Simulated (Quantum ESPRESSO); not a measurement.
# BiBrO: electron bands

BiBrO, tetragonal, space group P4/nmm (No. 129), with a = 3.916 Å and c = 8.077 Å. These bands were taken from a PBEsol calculation by Quantum ESPRESSO (a plane-wave cutoff of 1034 eV). Dots are the computed points. Zero is the top of the valence band.

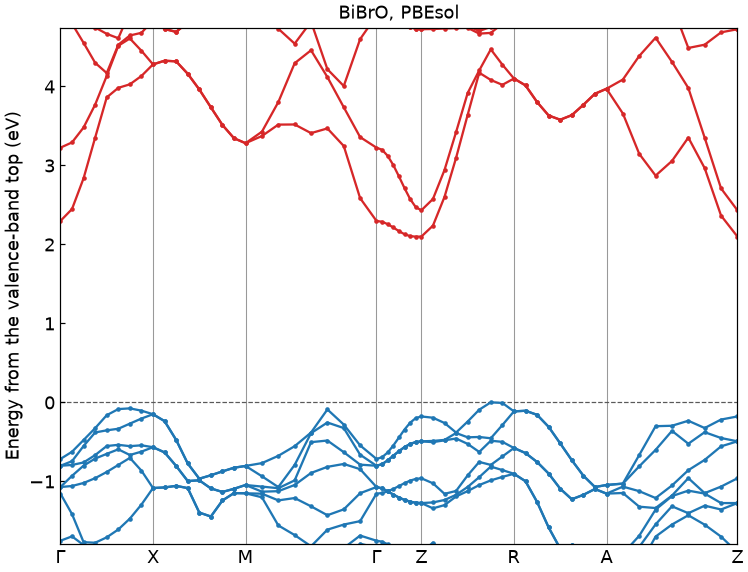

**Where on the path is the highest filled state?** Between R and Z (about 25 % of the way from R).

**Where does the lowest empty state lie?** At Z.

**Is the gap on this path direct, and how large is it?** Indirect, 2.10 eV; the smallest vertical gap is 2.28 eV.

PBEsol as a rule gives too small a gap, so the measured one is probably larger. No spin–orbit coupling is included, which for Bi changes the bands noticeably.

Wall times in the study that this comes from, which may hold more runs than are used here (Quantum ESPRESSO's pw.x, PBEsol, BiBrO, 6 atoms, cutoff 76 Ry), all on 4 MPI ranks of Arm Neoverse V1, shared host:

| run | k-mesh | wall time |
| --- | --- | --- |
| SCF | 6×6×4 | 86 s |
| bands at fixed density | – | 42 s |

Each time is that of one step. Some steps read the files of earlier runs, which need not all be listed here.

[This study's Quantum ESPRESSO runs used version 7.5.]
